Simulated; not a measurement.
# How CaSe (Fm-3m) expands on warming, part 2 of 3

Wanted: α(T), C_P(T) and B(T) of CaSe in the quasi-harmonic approximation.

What experiment has found for this phase:
- heat capacity C_P per formula unit 48.1 J/mol/K near room temperature (given in “High-Throughput Prediction of Finite-Temperature Properties using the Quasi-Harmonic Approximation”, 2016, arXiv:1603.06924)

DFT LDA, scalar-relativistic, plane waves, PAW.

So far. Step 2 (A first coarse run): The start is under -3.1 GPa at this level and looks like an insulator or semiconductor on this mesh. The relaxed cell has a = 5.791 Å (conventional setting).

The database entry behind the starting cell differs from later determinations by our own check (0.1 to 0.3 % short, probably kX units), so it need not match the best structure at ambient conditions.

## (4) Relaxing to small residual forces and stress

The thresholds are tightened for a last relaxation ahead of the phonons, and where mesh or smearing change with them the cell follows.

Input file input.yaml:

```yaml
crystal:
  lattice:
    - [0.0, 2.8956489103, 2.8956489103]
    - [2.8956489103, 0.0, 2.8956489103]
    - [2.8956489103, 2.8956489103, 0.0]
  atoms:
    - { symbol: Ca, position: [0.0, 0.0, 0.0] }
    - { symbol: Se, position: [0.5, 0.5, 0.5] }
kpoints:
  mp_grid: { grid: [8, 8, 8] }
hamiltonian:
  xc: lda
scf:
  occupations: { method: fixed }
  lower_state_search: "off"
output:
  forces: true
  stress: true
  eigenvalues: true
  write_density: true
  write_potential: true
  elf: true
  volumetric_format: npy
relax:
  adjacent_minimum: "off"
  f_tol: 0.001
  max_steps: 60
  cell: { stress_tol: 0.01 }
```

The run is started by

```bash
$ dft run input.yaml --threads 4 --pin off --max-ram 16384MiB --backend cpu --events-out ev --progress --plain --runs-dir out
```

Numbers of over 12 decimals in the logs are rounded to 6 here.

Log:

```text
[...]
Crystal: 2 atoms, lattice volume = 48.559 Å³
Basis set: ecut = 420 eV, 941 PW (Γ)
Bands: 17, of which v1, the nominal top of the filled ones, is band 13 counted from 1 (12 counted from 0)
Symmetry: 48 space group operations
[...]
k-points: 29 of 512
[...]
SCF iter   1: F=—  HF=-7160.093317 eV  |F-HF|=—  |Δ(HF+E_count)|=         —  Δρ=4.88e-3  dr2=5.57e-3  ethr=1.77e-3  ⟨swp⟩=4.2  Hψ=2370  notcnv=0  defer=18
[...]
SCF iter   6: F=-7160.091855 eV  HF=-7160.091855 eV  |F-HF|=1.71e-9  |Δ(HF+E_count)|=   1.73e-9  Δρ=3.51e-6  dr2=3.51e-9  ethr=1.24e-10  ⟨swp⟩=7.4  Hψ=3542  notcnv=0
SCF 1 converged in 6 iterations: F = -7160.091855 eV  dr2 = 3.51e-9
[...]
relax step   1: F+E_penalty+E_count = -7160.09185451 eV  Δ(F+E_penalty+E_count) = +0.000e0 eV  max|allowed force component| = 1.290e-30 eV/Å  Δτ_max = 0.0000 Å  P = -0.007 GPa  Ω = 48.559 Å³  (6 SCF iters, dr2 threshold 1.00e-7 eV, accepted)
[...]
SCF iter   6: F=-7160.091855 eV  HF=-7160.091855 eV  |F-HF|=1.82e-12  |Δ(HF+E_count)|=    0.00e0  Δρ=6.51e-9  dr2=2.25e-14  ethr=1.00e-12  ⟨swp⟩=4.0  Hψ=1665  notcnv=0
SCF 2 converged in 6 iterations: F = -7160.091855 eV  dr2 = 2.25e-14
relax step   2: F+E_penalty+E_count = -7160.09185451 eV  Δ(F+E_penalty+E_count) = -1.360e-9 eV  max|allowed force component| = 7.560e-31 eV/Å  Δτ_max = 0.0000 Å  P = -0.007 GPa  Ω = 48.559 Å³  stress off target by 6.78e-3 GPa  SCF on the basis re-selected at this cell (its energy is not comparable with the rows above)  (6 SCF iters)
basis re-selected at this cell: Δ(F+E_penalty+E_count) = -1.360e-9 eV, ΔP = -0.000 GPa vs the last step (what re-selecting the basis moved, of the pressure what is left beyond the Pulay correction that the steps carried, after the strain that the cell walked since its last selection, with what the two solves' SCF thresholds leave and, on support functions, any second-order correction that the steps lacked; it is no m [...]
SCF converged after 6 iterations
Free energy (F): -7160.091855 eV
[...]
Internal energy: -7160.091855 eV  (E = F + TS)
E sigma→0 (E₀):  -7160.091855 eV
Fermi energy:    7.567050 eV
[...]
--- Stress (GPa, compression-positive) ---
       -0.006785      -0.000000      -0.000000
        0.000000      -0.006785       0.000000
       -0.000000      -0.000000      -0.006785
  P = ⅓ Tr σ = -0.0068 GPa (-0.068 kbar)
--- Band table (eV; the first three rows and the last of 29) ---
  k-point 0: bands = [... 9 lower, -4.5289, 7.5671, 7.5671, 7.5671, 11.0083, 11.0904, 11.0904, 11.0904]
  k-point 1: bands = [... 9 lower, -4.4191, 6.7222, 7.2846, 7.2846, 11.0628, 11.3229, 11.3229, 11.9909]
  k-point 2: bands = [... 9 lower, -4.1400, 5.3779, 6.7584, 6.7584, 11.1725, 11.8860, 11.8860, 13.3284]
  k-point 28: bands = [... 9 lower, -3.7646, 5.4153, 5.4153, 5.7160, 11.8761, 11.8761, 12.8477, 13.4152]
--- Relaxed structure (1 steps of the walk, 1 accepted, 1 SCFs on fresh bases) ---
[...]
cell:  # Å, volume = 48.5588 Å³
    - [0.0, 2.8956489103, 2.8956489103]
    - [2.8956489103, 0.0, 2.8956489103]
    - [2.8956489103, 2.8956489103, 0.0]
  atoms:
    - { symbol: Ca, position: [0.0, 0.0, 0.0] }
    - { symbol: Se, position: [0.5, 0.5, 0.5] }
```

Elapsed: 1.2 s, on 4 threads of Arm Neoverse V1, shared host; peak memory 0.35 GiB.

Little changed from the start: no atom moved by 0.005 Å and no cell edge by 0.1 %.

Numbers from this step:

- pressure: -0.006785 GPa

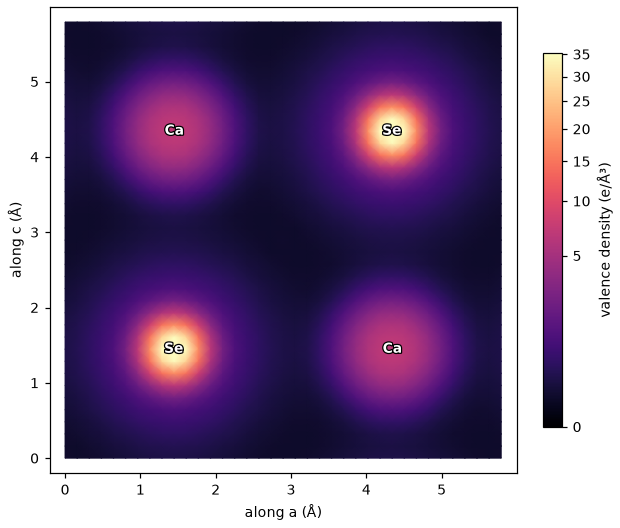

Valence density in the ac plane of the conventional cell at fractional y = 0.000, with atoms of Ca and Se within 0.2 Å of it. It is the smooth field of the valence electrons, not physical close to the nuclei. The map starts off the cell's origin, so that atoms lie inside it. The colour scale is stretched toward low values.

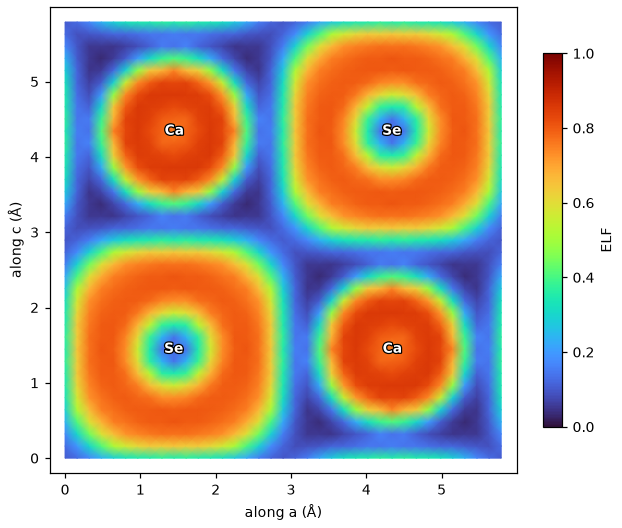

ELF in the ac plane of the conventional cell at fractional y = 0.000, with atoms of Ca and Se within 0.2 Å of it. It is the smooth field of the valence electrons, not physical close to the nuclei. The map starts off the cell's origin, so that atoms lie inside it.

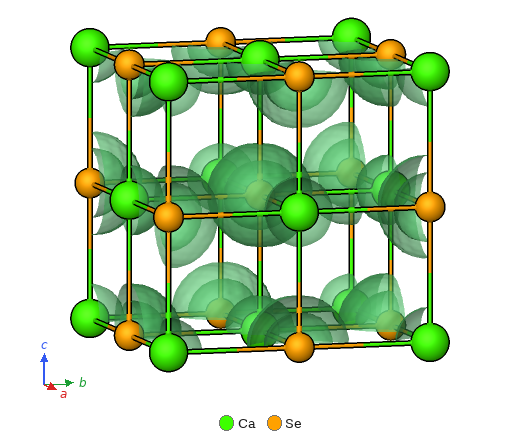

Surface of ELF = 0.78.

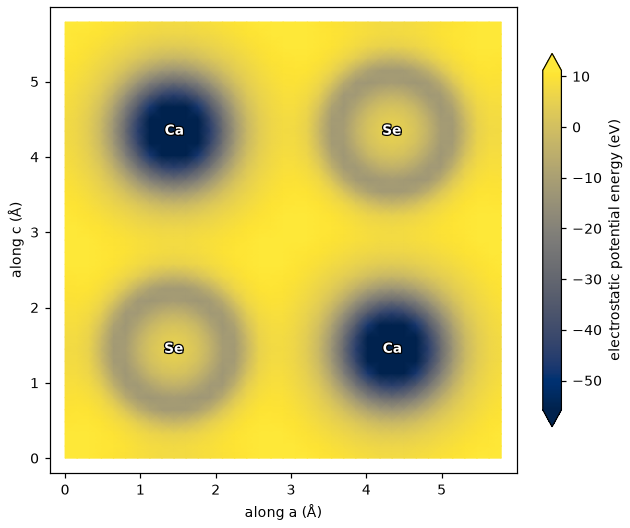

Electrostatic potential energy in the ac plane of the conventional cell at fractional y = 0.000, with atoms of Ca and Se within 0.2 Å of it. With pseudopotentials it is smooth inside the atoms' cores, unlike the true potential. The map starts off the cell's origin, so that atoms lie inside it.

The residual pressure is -0.0068 GPa, small enough for phonons.

## (5) Relaxing at another setting

The functional, the potentials or the cutoff change, so the crystal is relaxed again at the new setting.

Changes to input.yaml since step 4:

```diff
@@ -19,6 +19,4 @@
   eigenvalues: true
-  write_density: true
-  write_potential: true
-  elf: true
-  volumetric_format: npy
+basis:
+  ecutwfc: 550.0
 relax:
```

Log:

```text
[...]
Crystal: 2 atoms, lattice volume = 48.559 Å³
Basis set: ecut = 550 eV, 1411 PW (Γ)
Bands: 17, of which v1, the nominal top of the filled ones, is band 13 counted from 1 (12 counted from 0)
Symmetry: 48 space group operations
[...]
k-points: 29 of 512
[...]
k-point 28: bands = [... 9 lower, -3.7646, 5.4152, 5.4152, 5.7159, 11.8759, 11.8759, 12.8475, 13.4150]
--- Relaxed structure (1 steps of the walk, 1 accepted, 1 SCFs on fresh bases) ---
[...]
cell:  # Å, volume = 48.5588 Å³
    - [0.0, 2.8956489103, 2.8956489103]
    - [2.8956489103, 0.0, 2.8956489103]
    - [2.8956489103, 2.8956489103, 0.0]
  atoms:
    - { symbol: Ca, position: [0.0, 0.0, 0.0] }
    - { symbol: Se, position: [0.5, 0.5, 0.5] }
[key lines of the parts left out:]
SCF converged after 5 iterations
Free energy (F): -7160.092915 eV
Fermi energy:    7.566949 eV
P = ⅓ Tr σ = -0.0074 GPa (-0.074 kbar)
```

Run time: 1.5 s. Hardware: 4 threads; peak memory 0.37 GiB; 5 s of CPU time.

Little changed from the start: no atom moved by 0.005 Å and no cell edge by 0.1 %.

This step gave:

- pressure: -0.007423 GPa

The residual pressure is -0.0074 GPa, small enough for phonons.

## (6) The quasi-harmonic study, cutoff 550 eV, k-mesh 8×8×8

The study relaxes the crystal at several strains, solves the phonons on some of them and minimises the free energy at each temperature (static energy, vibrations, the electrons in a metal, and PV under a set pressure); the q-mesh sets how far the force constants reach.

input.yaml, the sections that differ from step 5:

```yaml
output:
  eigenvalues: true
phonons:
  method: dfpt
  qmesh: [4, 4, 4]
  temperatures: { t_max: 800.0, t_step: 50 }
  thermal_expansion: {}
# crystal, kpoints, hamiltonian, scf, basis: as in step 5
# relax: removed
```

Log:

```text
[...]
Crystal: 2 atoms, lattice volume = 48.559 Å³
Basis set: ecut = 550 eV, 1411 PW (Γ), exchange–correlation on 64×64×64 points (8 copies of the dense FFT grid, shifted against one another)
Bands: 17, of which v1, the nominal top of the filled ones, is band 13 counted from 1 (12 counted from 0)
Symmetry: 48 space group operations
[...]
k-points: 29 of 512
[...]
SCF iter   1: F=—  HF=-7160.094339 eV  |F-HF|=—  |Δ(HF+E_count)|=         —  Δρ=4.95e-3  dr2=5.67e-3  ethr=1.77e-3  ⟨swp⟩=4.0  Hψ=2388  notcnv=0  defer=17
[...]
SCF iter   8: F=-7160.092915 eV  HF=-7160.092915 eV  |F-HF|=0.00e0  |Δ(HF+E_count)|=  9.09e-12  Δρ=4.93e-8  dr2=4.91e-13  ethr=1.00e-12  ⟨swp⟩=6.3  Hψ=2476  notcnv=0
SCF 1 converged in 8 iterations: F = -7160.092915 eV  dr2 = 4.91e-13
[...]
relax step   1: F+E_penalty+E_count = -7160.09291501 eV  Δ(F+E_penalty+E_count) = +0.000e0 eV  max|allowed force component| = 9.532e-31 eV/Å  Δτ_max = 0.0000 Å  (8 SCF iters, accepted)
SCF converged after 8 iterations
Free energy (F): -7160.092915 eV
[...]
Internal energy: -7160.092915 eV  (E = F + TS)
E sigma→0 (E₀):  -7160.092915 eV
Fermi energy:    7.566950 eV
[...]
--- Stress (GPa, compression-positive) ---
       -0.007419       0.000000      -0.000000
        0.000000      -0.007419       0.000000
        0.000000       0.000000      -0.007419
  P = ⅓ Tr σ = -0.0074 GPa (-0.074 kbar)
--- Band table (eV; the first three rows and the last of 29) ---
  k-point 0: bands = [... 9 lower, -4.5289, 7.5669, 7.5669, 7.5669, 11.0080, 11.0902, 11.0902, 11.0902]
  k-point 1: bands = [... 9 lower, -4.4191, 6.7221, 7.2845, 7.2845, 11.0626, 11.3227, 11.3227, 11.9907]
  k-point 2: bands = [... 9 lower, -4.1399, 5.3778, 6.7583, 6.7583, 11.1723, 11.8858, 11.8858, 13.3282]
  k-point 28: bands = [... 9 lower, -3.7646, 5.4152, 5.4152, 5.7159, 11.8759, 11.8759, 12.8475, 13.4150]
── thermal expansion: 3 new cells, 3 in all ──
thermal expansion: relaxation of cell 2
thermal expansion: relaxation of cell 3
── thermal expansion: 2 new cells, 5 in all ──
thermal expansion: relaxation of cell 4
thermal expansion: phonons of cell 4
thermal expansion: relaxation of cell 5
thermal expansion: phonons of cell 5
── thermal expansion: 5 new cells, 10 in all ──
thermal expansion: relaxation of cell 6
thermal expansion: relaxation of cell 7
thermal expansion: relaxation of cell 8
thermal expansion: relaxation of cell 9
thermal expansion: relaxation of cell 10
thermal expansion: phonons of cell 6
thermal expansion: phonons of cell 7
--- Relaxed structure (1 steps of the walk, 1 accepted, 0 SCFs on fresh bases) ---
  F+E_penalty+E_count = -7160.09291501 eV   max|allowed force component| = 9.532e-31 eV/Å
  atoms:
    - { symbol: Ca, position: [0.0, 0.0, 0.0] }
    - { symbol: Se, position: [0.5, 0.5, 0.5] }
--- Thermal expansion: 10 cells in 3 rounds, 0 GPa ---
  no lower state was looked for at cell 4: scf.lower_state_search: off
  without vibrations: a 4.09489, b 4.09489, c 4.09489 Å, V 48.5525 Å³, B 57.28 GPa
  at 0 K: a 4.10216, b 4.10216, c 4.10216 Å, V 48.8115 Å³, B 56.47 GPa
  zero-point expansion: a +0.178, b +0.178, c +0.178, V +0.534 %
      T/K        a/Å        b/Å        c/Å       V/Å³ | expansion of a, b, c, V (1e-6/K)   | that of V in the mean from 25 °C | C_P, C_V (J/mol K of the cell) | B_T, B_S (GPa)
     0.00    4.10216    4.10216    4.10216    48.8115 |    0.00    0.00    0.00    0.00 |   29.17 |     0.000     0.000 |    56.47    56.47
   100.00    4.10368    4.10368    4.10368    48.8659 |    9.18    9.18    9.18   27.53 |   38.32 |    33.352    33.227 |    56.01    56.22
   200.00    4.10848    4.10848    4.10848    49.0376 |   13.25   13.25   13.25   39.76 |   41.83 |    45.184    44.671 |    54.94    55.57
   298.15    4.11412    4.11412    4.11412    49.2398 |   14.53   14.53   14.53   43.60 |       - |    48.358    47.454 |    53.80    54.82
   350.00    4.11727    4.11727    4.11727    49.3529 |   14.95   14.95   14.95   44.85 |   44.30 |    49.227    48.114 |    53.18    54.41
   450.00    4.12357    4.12357    4.12357    49.5797 |   15.59   15.59   15.59   46.77 |   45.46 |    50.345    48.817 |    51.98    53.60
   550.00    4.13012    4.13012    4.13012    49.8163 |   16.14   16.14   16.14   48.43 |   46.49 |    51.141    49.177 |    50.74    52.76
   650.00    4.13690    4.13690    4.13690    50.0622 |   16.68   16.68   16.68   50.05 |   47.47 |    51.812    49.384 |    49.47    51.90
   750.00    4.14392    4.14392    4.14392    50.3175 |   17.23   17.23   17.23   51.70 |   48.44 |    52.441    49.514 |    48.17    51.02
   800.00    4.14752    4.14752    4.14752    50.4488 |   17.52   17.52   17.52   52.56 |   48.93 |    52.752    49.562 |    47.51    50.57
  the static fit leaves 0.000 meV an atom of the energies and, of the stresses, 0.000 GPa of each cell's largest along a strain (root mean squares over the cells), whose Pulay part it has at -0.003 GPa
  vibrations' free energy: its fit passes through its cells
  the electrons' free energy at temperature is not in it: every band gap is over 0.83 eV
  free energies summed between the sampled wave vectors
  estimated error of the fitted expansion in any direction: up to 0.026e-6/K, at 800 K, with few degrees of freedom (an estimate, not a bound: it was exceeded on models of known expansion)
  by sums over the sampled wave vectors an expansion of the volume parts by up to 0.26e-6/K
  by a static energy of one degree less an expansion of the volume parts by up to 0.06e-6/K
  the FFT grids of the static calculations differ: 32 × 32 × 32, 36 × 36 × 36
  band gaps on the cells' k-points are 1.628 to 1.906 eV
```

Elapsed: 14 min, on 4 threads; peak memory 1.6 GiB; 53 min of CPU time.

This step gave:

- pressure: -0.007419 GPa
- volume expansion coefficient at 298 K: 43.60 1e-6/K
- C_P at 298 K: 24.18 J/mol-atom/K
- entropy at 298 K: 34.55 J/mol-atom/K
- isothermal bulk modulus at 298 K: 53.80 GPa
- Grüneisen parameter at 298 K: 1.466
- volume at 298 K: 24.62 Å³/atom
- principal linear expansion coefficients at 298 K: 14.53, 14.53, 14.53 1e-6/K

Strained cells of the study; zero-point energy where phonons were solved; the pressures are stresses at a fixed cutoff and can carry an offset from the finite basis. Expansion cells, by row:

| cell | \|a\| (Å) | \|b\| (Å) | \|c\| (Å) | V (Å³/atom) | E - E_lowest (meV/atom) | pressure, compression positive (GPa) | gap (eV) | zero-point energy (meV/atom) |
| --- | --- | --- | --- | --- | --- | --- | --- | --- |
| 1 | 4.095 | 4.095 | 4.095 | 24.28 | 0 | -0.01 | 1.715 | - |
| 2 | 4.128 | 4.128 | 4.128 | 24.87 | 2.464 | -1.312 | 1.78 | - |
| 3 | 4.063 | 4.063 | 4.063 | 23.71 | 2.495 | 1.428 | 1.646 | - |
| 4 | 4.095 | 4.095 | 4.095 | 24.28 | 0 | -0.014 | 1.715 | 29.22 |
| 5 | 4.116 | 4.116 | 4.116 | 24.65 | 0.988 | -0.844 | 1.757 | 28.53 |
| 6 | 4.142 | 4.142 | 4.142 | 25.12 | 4.931 | -1.823 | 1.807 | 27.67 |
| 7 | 4.165 | 4.165 | 4.165 | 25.55 | 10.92 | -2.634 | 1.849 | 26.9 |
| 8 | 4.055 | 4.055 | 4.055 | 23.57 | 3.916 | 1.808 | 1.628 | - |
| 9 | 4.075 | 4.075 | 4.075 | 23.92 | 0.955 | 0.869 | 1.673 | - |
| 10 | 4.199 | 4.199 | 4.199 | 26.17 | 23.13 | -3.678 | 1.906 | - |

Quasi-harmonic; a, b, c are the run's own cell vectors. Expansion, by row:

| T (K) | a (Å) | b (Å) | c (Å) | alpha (deg) | beta (deg) | gamma (deg) | cell volume (Å³/cell) | alpha_a (1e-6/K) | alpha_b (1e-6/K) | alpha_c (1e-6/K) | alpha_V (1e-6/K) | C_P (J/mol-atom/K) | C_V (J/mol-atom/K) | S (J/mol-atom/K) | B_T (GPa) | B_S (GPa) | Grueneisen | extrapolation | fit error (1e-6/K) |
| --- | --- | --- | --- | --- | --- | --- | --- | --- | --- | --- | --- | --- | --- | --- | --- | --- | --- | --- | --- |
| 0 | 4.102 | 4.102 | 4.102 | 60 | 60 | 60 | 48.81 | 0 | 0 | 0 | 0 | 0 | 0 | 0 | 56.47 | 56.47 | - | 0 | 0 |
| 50 | 4.102 | 4.102 | 4.102 | 60 | 60 | 60 | 48.82 | 3.29 | 3.29 | 3.29 | 9.86 | 7.197 | 7.193 | 2.983 | 56.4 | 56.43 | 1.137 | 0 | 0 |
| 100 | 4.104 | 4.104 | 4.104 | 60 | 60 | 60 | 48.87 | 9.18 | 9.18 | 9.18 | 27.53 | 16.68 | 16.61 | 11.29 | 56.01 | 56.22 | 1.366 | 0 | 0 |
| 150 | 4.106 | 4.106 | 4.106 | 60 | 60 | 60 | 48.94 | 11.92 | 11.92 | 11.92 | 35.76 | 20.73 | 20.58 | 18.93 | 55.49 | 55.92 | 1.421 | 0 | 0 |
| 200 | 4.108 | 4.108 | 4.108 | 60 | 60 | 60 | 49.04 | 13.25 | 13.25 | 13.25 | 39.76 | 22.59 | 22.34 | 25.18 | 54.94 | 55.57 | 1.444 | 0 | 0.01 |
| 250 | 4.111 | 4.111 | 4.111 | 60 | 60 | 60 | 49.14 | 14.02 | 14.02 | 14.02 | 42.07 | 23.59 | 23.23 | 30.34 | 54.36 | 55.19 | 1.457 | 0 | 0.01 |
| 298.1 | 4.114 | 4.114 | 4.114 | 60 | 60 | 60 | 49.24 | 14.53 | 14.53 | 14.53 | 43.6 | 24.18 | 23.73 | 34.55 | 53.8 | 54.82 | 1.466 | 0 | 0.01 |
| 300 | 4.114 | 4.114 | 4.114 | 60 | 60 | 60 | 49.24 | 14.55 | 14.55 | 14.55 | 43.65 | 24.2 | 23.74 | 34.7 | 53.78 | 54.81 | 1.466 | 0 | 0.01 |
| 350 | 4.117 | 4.117 | 4.117 | 60 | 60 | 60 | 49.35 | 14.95 | 14.95 | 14.95 | 44.85 | 24.61 | 24.06 | 38.46 | 53.18 | 54.41 | 1.474 | 0 | 0.01 |
| 400 | 4.12 | 4.12 | 4.12 | 60 | 60 | 60 | 49.47 | 15.29 | 15.29 | 15.29 | 45.86 | 24.92 | 24.27 | 41.77 | 52.58 | 54.01 | 1.48 | 0 | 0.01 |
| 450 | 4.124 | 4.124 | 4.124 | 60 | 60 | 60 | 49.58 | 15.59 | 15.59 | 15.59 | 46.77 | 25.17 | 24.41 | 44.72 | 51.98 | 53.6 | 1.487 | 0 | 0.01 |
| 500 | 4.127 | 4.127 | 4.127 | 60 | 60 | 60 | 49.7 | 15.87 | 15.87 | 15.87 | 47.61 | 25.38 | 24.51 | 47.38 | 51.36 | 53.19 | 1.493 | 0 | 0.01 |
| 550 | 4.13 | 4.13 | 4.13 | 60 | 60 | 60 | 49.82 | 16.14 | 16.14 | 16.14 | 48.43 | 25.57 | 24.59 | 49.81 | 50.74 | 52.76 | 1.499 | 0 | 0.01 |
| 600 | 4.133 | 4.133 | 4.133 | 60 | 60 | 60 | 49.94 | 16.41 | 16.41 | 16.41 | 49.24 | 25.74 | 24.65 | 52.04 | 50.11 | 52.33 | 1.505 | 0 | 0.01 |
| 650 | 4.137 | 4.137 | 4.137 | 60 | 60 | 60 | 50.06 | 16.68 | 16.68 | 16.68 | 50.05 | 25.91 | 24.69 | 54.11 | 49.47 | 51.9 | 1.511 | 0 | 0.01 |
| 700 | 4.14 | 4.14 | 4.14 | 60 | 60 | 60 | 50.19 | 16.96 | 16.96 | 16.96 | 50.87 | 26.06 | 24.73 | 56.04 | 48.82 | 51.46 | 1.518 | 0 | 0.01 |
| 750 | 4.144 | 4.144 | 4.144 | 60 | 60 | 60 | 50.32 | 17.23 | 17.23 | 17.23 | 51.7 | 26.22 | 24.76 | 57.84 | 48.17 | 51.02 | 1.524 | 0 | 0.02 |
| 800 | 4.148 | 4.148 | 4.148 | 60 | 60 | 60 | 50.45 | 17.52 | 17.52 | 17.52 | 52.56 | 26.38 | 24.78 | 59.54 | 47.51 | 50.57 | 1.531 | 0 | 0.03 |

Table of expansion coefficient by temperature; values in 1e-6/K:

| temperature (K) | volume | principal 1 |
| --- | --- | --- |
| 0 | 0 | 0 |
| 50 | 9.86 | 3.29 |
| 100 | 27.5 | 9.18 |
| 150 | 35.8 | 11.9 |
| 200 | 39.8 | 13.2 |
| 250 | 42.1 | 14.0 |
| 298 | 43.6 | 14.5 |
| 300 | 43.6 | 14.6 |
| 350 | 44.9 | 14.9 |
| 400 | 45.9 | 15.3 |
| 450 | 46.8 | 15.6 |
| 500 | 47.6 | 15.9 |
| 550 | 48.4 | 16.1 |
| 600 | 49.2 | 16.4 |
| 650 | 50.0 | 16.7 |
| 700 | 50.9 | 17.0 |
| 750 | 51.7 | 17.2 |
| 800 | 52.6 | 17.5 |

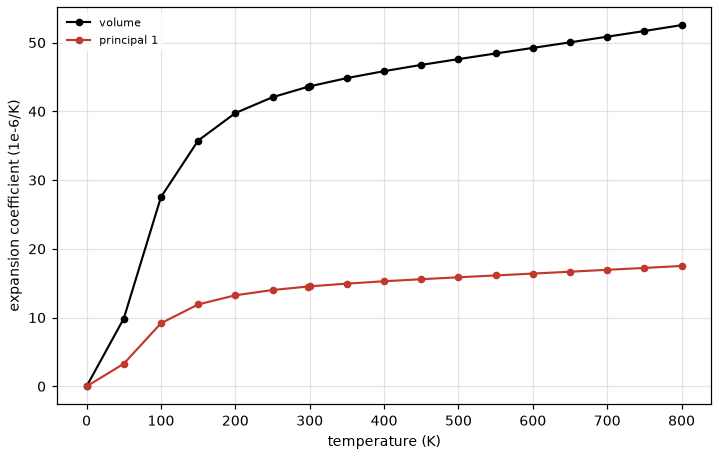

Expansion coefficient against temperature.

At 298 K the volume expansion is 43.6 × 10⁻⁶/K and B_T is 53.8 GPa.

(Part 2 of 3 ends here.)

[Logs are printed without paths, hosts, clocks, repeated set-up lines and the standing remarks that a program may print on its own settings, such as how far it seeks lower states.]

[Hosts, paths, dates, database ids (printed as entryN), source tags and the programs' standing remarks are cut or masked in the printed files.]

[A step with changed settings may run another functional than the one named; its input shows which.]
